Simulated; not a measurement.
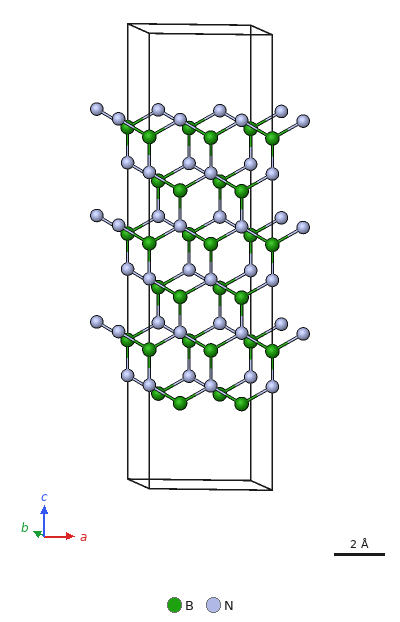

Fig. 1: The input geometry (ball-and-stick view of the 2 × 1 repeat of the cell, with the vacuum cut short, seen slightly off an axis; bonded neighbours outside the cell are drawn too). Near neighbours in the crystal (not all of them lie inside the picture): B has 2 N at 1.45 Å; N has 3 B at 1.45 Å; B has 3 N at 1.45 Å; N has 2 B at 1.45 Å.

# BN: single-point calculation

- system: BN (slab, 12 atoms in the cell)
- method: DFT, PBE, dispersion d3bj, plane waves, PAW, no spin polarisation

The structure derives from a Materials Project entry. Figures and captions count atoms from 1; the log counts them from 0 in places.

### What the program printed
```
Warning: crystal.symmetry: narrowed to the stabiliser of the k-point mesh — unitary ops 4 → 2; excluded 2 operations that carry a point of the 11×8×1 mesh (shift [0, 0, 0]) off the mesh (the run samples exactly the mesh kpoints.mp_grid names, as under crystal.symmetry.detect: false, and its converged state has the mesh's symmetry, not the crystal's; ε∞, the Born charges and the force constants of a linear response (`dielectric:` by the response, `phonons.method: dfpt`) are averaged over those of the crystal's operations that the state keeps within a tolerance, where `mesh_tensors`, `unaveraged_element` or `gamma_mean_max_change_ev_ang2` stands beside them; a row that `dielectric.field_direction` solves alone is averaged likewise, with nothing beside; a Γ-centred mesh of equal divisions is mapped onto itself by every operation and keeps the whole group, as does a half-shifted one under kpoints.further_shifts: images)
Engine: dft, aarch64-unknown-linux-gnu
Pseudopotentials: kind: paw
Pseudopotential: B, paw, valence charge 3, recommended cutoff 420 eV (normal), B.paw
Pseudopotential: N, paw, valence charge 5, recommended cutoff 420 eV (normal), N.paw
Functional definition: PBE
  parameter kappa = 0.804
  parameter beta = 0.06672455060314922
  exchange = pbe_x(kappa = kappa, mu = beta*pi^2/3)
  correlation = pbe_c(beta = beta)
Crystal: 12 atoms, lattice volume = 222.476 Å³
Basis set: ecut = 420 eV, 4295 PW (Γ), exchange–correlation on 54×72×540 points (27 copies of the dense FFT grid, shifted against one another)
Bands: 36, of which v1, the nominal top of the filled ones, is band 24 counted from 1 (23 counted from 0)
Symmetry: 2 space group operations
k-points: 45 of 88
Non-local potential: B, projectors of the file, l = 0: 2, l = 1: 2, l = 2: 1
Non-local potential: N, projectors of the file, l = 0: 2, l = 1: 2, l = 2: 1
PAW form: soft (Blöchl's): semilocal exchange-correlation on the pseudo side does not see the compensation charge
PAW one-centre angular grid: B, 110 points (default); XC on 64 Gauss nodes
PAW one-centre angular grid: N, 110 points (default); XC on 64 Gauss nodes
Initial density: superposition of atomic densities (neutral atoms: chi_scale 0, normalization atom), corrected by the library's trained network
Initial wavefunctions: pseudopotential atomic-orbital guess
Functional: x = pbe(κ = 0.804, μ = 0.2195149727645171), c = pbe(β = 0.06672455060314922)
SCF iter   1: F=—  HF=-3249.660836 eV  |F-HF|=—  |Δ(HF+E_count)|=         —  Δρ=2.76e-2  dr2=2.85e1  ethr=1.77e-3  p=-0.129 e·Å  D=-1.05e-1 V/Å  ΔV_dip=2.78 eV  dr2_dipole=2.49e1  V_vac-E_F(+/−)=8.42/5.65 eV  ⟨swp⟩=8.5  Hψ=9527  notcnv=0  defer=130
efield: sawtooth ramp at fractional position 0.9800 (placed from the atoms, in the widest stretch of the axis that holds none; the zero of the levels goes with the place), width 0.0400; the density the first Hamiltonian is built on has a dipole p = -0.129 e·Å; the dipole correction subtracts the counter field D = -1.05e-1 V/Å, which shifts the + side's vacuum level by +2.78 eV against the − side's; the planar-averaged density in the ramp window peaks in size at 1.4e-4 e/Å³
preconditioner: auto → LDOS  [metal: Δε(μ)=0.033 eV  Ē_g=14.350 eV  σ=0.050 eV  W_gap=0.33  n_scr=34 (ndim 8)  ℏωp=17.2 eV  f_vac=0.449  D(μ)=2.00/eV (n_scr^D=10)  β=0.1 kept]
SCF iter   2: F=—  HF=-3249.496805 eV  |F-HF|=—  |Δ(HF+E_count)|=   1.64e-1  Δρ=2.32e-2  dr2=1.96e1  ethr=1.77e-3  p=-0.137 e·Å  D=-1.11e-1 V/Å  ΔV_dip=2.96 eV  dr2_dipole=1.71e1  V_vac-E_F(+/−)=8.57/5.61 eV  ⟨swp⟩=1.0  Hψ=1980  notcnv=0  defer=163
SCF iter   3: F=—  HF=-3249.823482 eV  |F-HF|=—  |Δ(HF+E_count)|=   3.27e-1  Δρ=5.72e-2  dr2=7.24e1  ethr=1.77e-3  p=-0.181 e·Å  D=-1.47e-1 V/Å  ΔV_dip=3.91 eV  dr2_dipole=6.44e1  V_vac-E_F(+/−)=9.10/5.19 eV  ⟨swp⟩=2.2  Hψ=1788  notcnv=0  defer=164  recentre
SCF iter   4: F=—  HF=-3249.293430 eV  |F-HF|=—  |Δ(HF+E_count)|=   5.30e-1  Δρ=6.14e-3  dr2=5.30e-2  ethr=1.77e-3  p=-0.153 e·Å  D=-1.24e-1 V/Å  ΔV_dip=3.30 eV  dr2_dipole=1.50e-3  V_vac-E_F(+/−)=8.71/5.42 eV  ⟨swp⟩=1.8  Hψ=2122  notcnv=0  defer=225
SCF iter   5: F=—  HF=-3249.292733 eV  |F-HF|=—  |Δ(HF+E_count)|=   6.96e-4  Δρ=3.30e-3  dr2=8.16e-2  ethr=1.10e-4  p=-0.145 e·Å  D=-1.18e-1 V/Å  ΔV_dip=3.14 eV  dr2_dipole=7.50e-2  V_vac-E_F(+/−)=8.64/5.50 eV  ⟨swp⟩=1.8  Hψ=1501  notcnv=0  defer=252
SCF iter   6: F=—  HF=-3249.293937 eV  |F-HF|=—  |Δ(HF+E_count)|=   1.20e-3  Δρ=1.57e-3  dr2=1.19e-2  ethr=1.10e-4  p=-0.138 e·Å  D=-1.12e-1 V/Å  ΔV_dip=2.98 eV  dr2_dipole=9.57e-3  V_vac-E_F(+/−)=8.57/5.59 eV  ⟨swp⟩=1.5  Hψ=1407  notcnv=0  defer=252
SCF iter   7: F=—  HF=-3249.295075 eV  |F-HF|=—  |Δ(HF+E_count)|=   1.14e-3  Δρ=1.71e-3  dr2=7.27e-2  ethr=2.48e-5  p=-0.131 e·Å  D=-1.06e-1 V/Å  ΔV_dip=2.82 eV  dr2_dipole=6.16e-2  V_vac-E_F(+/−)=8.50/5.68 eV  ⟨swp⟩=1.9  Hψ=1467  notcnv=0  defer=252  recentre
SCF iter   8: F=—  HF=-3249.294836 eV  |F-HF|=—  |Δ(HF+E_count)|=   2.39e-4  Δρ=8.48e-4  dr2=1.33e-2  ethr=2.48e-5  p=-0.129 e·Å  D=-1.05e-1 V/Å  ΔV_dip=2.79 eV  dr2_dipole=1.10e-2  V_vac-E_F(+/−)=8.47/5.68 eV  ⟨swp⟩=1.4  Hψ=1391  notcnv=0  defer=252
SCF iter   9: F=—  HF=-3249.294836 eV  |F-HF|=—  |Δ(HF+E_count)|=   4.72e-7  Δρ=6.63e-4  dr2=9.19e-3  ethr=2.48e-5  p=-0.129 e·Å  D=-1.05e-1 V/Å  ΔV_dip=2.78 eV  dr2_dipole=7.68e-3  V_vac-E_F(+/−)=8.46/5.68 eV  ⟨swp⟩=1.3  Hψ=1381  notcnv=0  defer=252
SCF iter  10: F=—  HF=-3249.294838 eV  |F-HF|=—  |Δ(HF+E_count)|=   2.37e-6  Δρ=6.23e-4  dr2=9.40e-3  ethr=1.91e-5  p=-0.128 e·Å  D=-1.04e-1 V/Å  ΔV_dip=2.77 eV  dr2_dipole=8.09e-3  V_vac-E_F(+/−)=8.45/5.68 eV  ⟨swp⟩=1.0  Hψ=1368  notcnv=0  defer=252
SCF iter  11: F=—  HF=-3249.294756 eV  |F-HF|=—  |Δ(HF+E_count)|=   8.20e-5  Δρ=1.15e-4  dr2=1.57e-4  ethr=1.91e-5  p=-0.128 e·Å  D=-1.04e-1 V/Å  ΔV_dip=2.77 eV  dr2_dipole=1.35e-4  V_vac-E_F(+/−)=8.45/5.68 eV  ⟨swp⟩=1.2  Hψ=1379  notcnv=0  defer=252
SCF iter  12: F=—  HF=-3249.294756 eV  |F-HF|=—  |Δ(HF+E_count)|=   1.40e-7  Δρ=5.15e-5  dr2=1.80e-5  ethr=3.26e-7  p=-0.128 e·Å  D=-1.04e-1 V/Å  ΔV_dip=2.77 eV  dr2_dipole=8.97e-6  V_vac-E_F(+/−)=8.45/5.69 eV  ⟨swp⟩=1.2  Hψ=1425  notcnv=0  defer=252
SCF iter  13: F=—  HF=-3249.294781 eV  |F-HF|=—  |Δ(HF+E_count)|=   2.47e-5  Δρ=1.99e-5  dr2=3.06e-6  ethr=3.74e-8  p=-0.128 e·Å  D=-1.04e-1 V/Å  ΔV_dip=2.76 eV  dr2_dipole=1.75e-6  V_vac-E_F(+/−)=8.45/5.69 eV  ⟨swp⟩=2.1  Hψ=2094  notcnv=0  defer=252
SCF iter  14: F=—  HF=-3249.294781 eV  |F-HF|=—  |Δ(HF+E_count)|=   5.43e-7  Δρ=1.08e-5  dr2=2.09e-6  ethr=6.38e-9  p=-0.128 e·Å  D=-1.04e-1 V/Å  ΔV_dip=2.76 eV  dr2_dipole=1.63e-6  V_vac-E_F(+/−)=8.45/5.69 eV  ⟨swp⟩=1.7  Hψ=1474  notcnv=0  defer=252
SCF iter  15: F=-3249.294781 eV  HF=-3249.294781 eV  |F-HF|=2.15e-8  |Δ(HF+E_count)|=   7.79e-8  Δρ=4.13e-6  dr2=9.07e-8  ethr=2.08e-10  p=-0.128 e·Å  D=-1.04e-1 V/Å  ΔV_dip=2.76 eV  dr2_dipole=2.18e-8  V_vac-E_F(+/−)=8.45/5.69 eV  ⟨swp⟩=17.6  Hψ=10935  notcnv=0
SCF 1 converged in 15 iterations: F = -3249.294781 eV  dr2 = 9.07e-8
  greatest PAW one-centre occupation: 0.817 electrons in one spin orbital (limit 2), on the N atom at site 11 (counted from 0), in its partial waves of l = 0
```

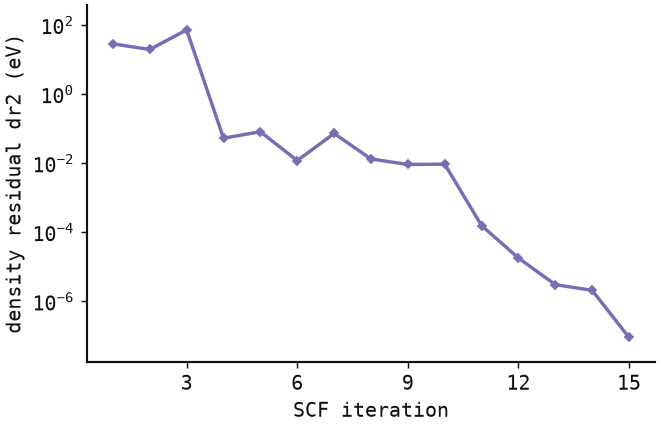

Fig. 2: Convergence of the self-consistent field: density residual dr2 against the SCF iteration. The residual falls unevenly and jumps up by a factor of two or more 2 times on the way down.

```
SCF converged after 15 iterations
Free energy (F): -3249.294781 eV
Harris-Foulkes:  -3249.294781 eV  (|F-HF|=2.15e-8)
Internal energy: -3249.287942 eV  (E = F + TS)
E sigma→0 (E₀):  -3249.291362 eV
Entropy (-TS):   -0.006839 eV (-0.570 meV/atom)
Fermi energy:    -0.564107 eV
Dipole field:    D = -0.103814 V/Å  (p = -0.127638 e·Å, saw-weighted, corrected)
Work function:   Φ+ = 8.4510 eV   Φ− = 5.6930 eV
Levels:          The Fermi level and band energies are counted from a zero that moves with the ramp; work functions are not
--- Per-component energies (eV) ---
  E_band       = -424.500845
  E_kinetic    = 1087.870022
  E_local      = -30931.950830  (includes V_loc(G=0)·N_el)
  E_nonlocal   = 347.893673
  E_hartree    = 14943.089582
  E_xc         = -548.082054
  E_vxc        = -679.447338  (∫ρ·V_xc dr)
  E_paw        = -1239.490017  (= ΣΔE_a)
  E_vpaw       = -135.486767  (= ΣTr[D̂ρ^β])
  E_aug_tail   = 0.000591  (compensation charges beyond the density's cutoff)
  E_efield     = 0.006625  (sawtooth field / dipole correction)
  E_vefield    = 0.463074  (∫n·V_field dr)
  E_ewald      = 13092.872298
  E_disp       = -1.497833  (pairwise vdW)
  E_smearing   = -0.006839  (= −TS)
  E_closure    = -0.000000  (closes the sum)
  Σ components = -3249.294781   (vs F -3249.294781, Δ=0.00e0)
--- Forces (eV/Å), atoms counted from 1 ---
  atom   1  B     -0.00000000    -0.00000000     0.28475893
  atom   2  N      0.00000000     0.00000000    -1.06167249
  atom   3  B     -0.00000000     0.00000000     1.08013808
  atom   4  N      0.00000000    -0.00000000    -0.67389858
  atom   5  B     -0.00000000     0.00000000     0.65885605
  atom   6  N      0.00000000     0.00000000    -0.64810082
  atom   7  B     -0.00000000    -0.00000000     0.64508886
  atom   8  N      0.00000000     0.00000000    -0.69336112
  atom   9  B     -0.00000000     0.00000000     0.71546461
  atom  10  N      0.00000000    -0.00000000    -1.52196254
  atom  11  B     -0.00000000    -0.00000000     2.61445849
  atom  12  N      0.00000000    -0.00000000    -1.39981027
  max |Σ_I F_I| component: 4.08e-5 eV/Å
--- Stress (GPa, compression-positive) ---
       -2.645476      -0.023779       0.000000
       -0.023779      -0.478252       0.000000
        0.000000       0.000000       1.763295
  P = ⅓ Tr σ = -0.4535 GPa (-4.535 kbar)
--- Band table (eV; the first three rows and the last of 45) ---
  k-point 0: bands = ["-20.4005", "-19.5411", "-18.8221", "-18.0757", "-17.1512", "-15.1332", "-11.1921", "-9.5809", "-7.8629", "-6.7516", "-6.6613", "-6.0247", "-5.9080", "-5.7384", "-5.2260", "-4.9385", "-4.5542", "-4.2399", "-4.0839", "-3.7439", "-3.0872", "-2.4140", "-1.5850", "-1.4093", "-0.7022", "2.9786", "3.8040", "3.9542", "4.7328", "4.8671", "5.3588", "5.7127", "6.4785", "6.5841", "6.8903", "7.5014"]
  k-point 1: bands = ["-20.3635", "-19.5055", "-18.7884", "-18.0450", "-17.1234", "-15.1036", "-11.1558", "-9.5495", "-7.8394", "-7.0230", "-6.7603", "-6.1428", "-5.9418", "-5.9164", "-5.2643", "-5.2339", "-4.5617", "-4.3915", "-4.2140", "-3.7509", "-3.3537", "-2.4207", "-1.8427", "-1.2674", "-0.6633", "3.3033", "3.6306", "4.5187", "4.7562", "4.9547", "5.3268", "6.2498", "6.5915", "6.6928", "7.1072", "7.7319"]
  k-point 2: bands = ["-20.2715", "-19.4172", "-18.7050", "-17.9691", "-17.0548", "-15.0304", "-11.0651", "-9.4706", "-7.7912", "-7.7609", "-6.8284", "-6.7811", "-5.9699", "-5.9363", "-5.9222", "-5.2528", "-5.0271", "-4.5793", "-4.1906", "-3.9372", "-3.7674", "-2.4367", "-2.3980", "-0.9347", "-0.5825", "2.4381", "3.9997", "5.0005", "5.2773", "5.5605", "6.0250", "6.9144", "7.0545", "7.2571", "7.5728", "8.1964"]
  k-point 44: bands = ["-17.9873", "-17.5142", "-17.0358", "-16.5107", "-15.9318", "-14.1107", "-11.5388", "-11.1481", "-10.4875", "-9.9522", "-9.1257", "-8.8301", "-7.8598", "-7.8102", "-7.1071", "-6.5152", "-5.7075", "-4.1501", "-3.7627", "-3.2425", "-2.7164", "-2.1496", "-1.1096", "-0.3387", "-0.1819", "1.2230", "2.3124", "2.8212", "3.3881", "3.9982", "5.0029", "6.6711", "7.5524", "8.1570", "8.4224", "9.2060"]
```

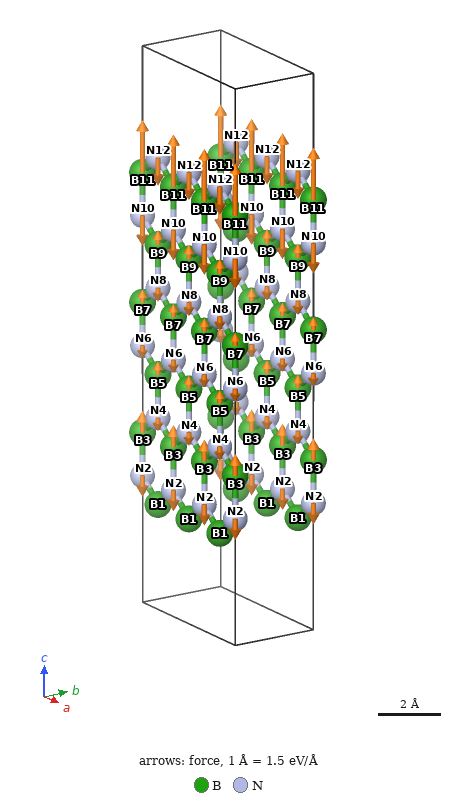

Fig. 3: Forces on the atoms as orange arrows (ball-and-stick view of the 3 × 1 repeat of the cell, with the vacuum cut short, seen slightly off an axis; atoms are numbered from 1 in the order of the input). The largest act on B11 (2.61 eV/Å); N10 (1.52 eV/Å); N12 (1.40 eV/Å); B3 (1.08 eV/Å), among others. The geometry is not a stationary point of this energy.

This output came from the following input.

### Input file
```yaml
crystal:
  lattice:
    - [2.5076849336, 0.0, 0.0]
    - [-1.2538424668, 3.3394821526, 0.0]
    - [0.0, 0.0, 26.566320907]
  atoms:
    - { symbol: B, position: [0.5, 0.0, 0.2823123317] }
    - { symbol: "N", position: [0.0, 0.0, 0.3094956724] }
    - { symbol: B, position: [0.0, 0.0, 0.3639507309] }
    - { symbol: "N", position: [0.5, 0.0, 0.3911340716] }
    - { symbol: B, position: [0.5, 0.0, 0.4455891301] }
    - { symbol: "N", position: [0.0, 0.0, 0.4727724707] }
    - { symbol: B, position: [0.0, 0.0, 0.5272275293] }
    - { symbol: "N", position: [0.5, 0.0, 0.5544108699] }
    - { symbol: B, position: [0.5, 0.0, 0.6088659284] }
    - { symbol: "N", position: [0.0, 0.0, 0.6360492691] }
    - { symbol: B, position: [0.0, 0.0, 0.6905043276] }
    - { symbol: "N", position: [0.5, 0.0, 0.7176876683] }
basis:
  ecutwfc: 420
  xc_grid: 3
kpoints:
  mp_grid: { grid: [11, 8, 1] }
hamiltonian:
  xc: pbe
  dispersion: d3bj
scf:
  occupations: { method: gaussian, width: 0.05 }
  mixing: { algorithm: msr1, beta: 0.1 }
output:
  forces: true
  eigenvalues: true
  stress: true
efield:
  axis: 3
  dipole_correction: true
  ramp_width: 0.04
```

Command:
```bash
dft run input.yaml --threads 1 --pin off --max-ram 2560MiB --backend cpu --events-out ev --progress --plain --runs-dir out
```

### Key numbers

- outcome: converged
- electrons treated: 48
- free energy: −3249.2948 eV
- Fermi energy: −0.564 eV
- gap on the k-point mesh: none (metallic)
- largest force (length of the vector): 2.614 eV/Å
- hardware: 1 thread of Arm Neoverse V1, 112 GiB of memory available, shared host
- wall time: 49 s
- peak memory: 0.58 GiB

Settings chosen away from the usual ones: basis.xc_grid set to 3; scf.mixing.algorithm set to msr1; scf.mixing.beta set to 0.1. The program warns: the k-point mesh lowers the symmetry that the run can use.
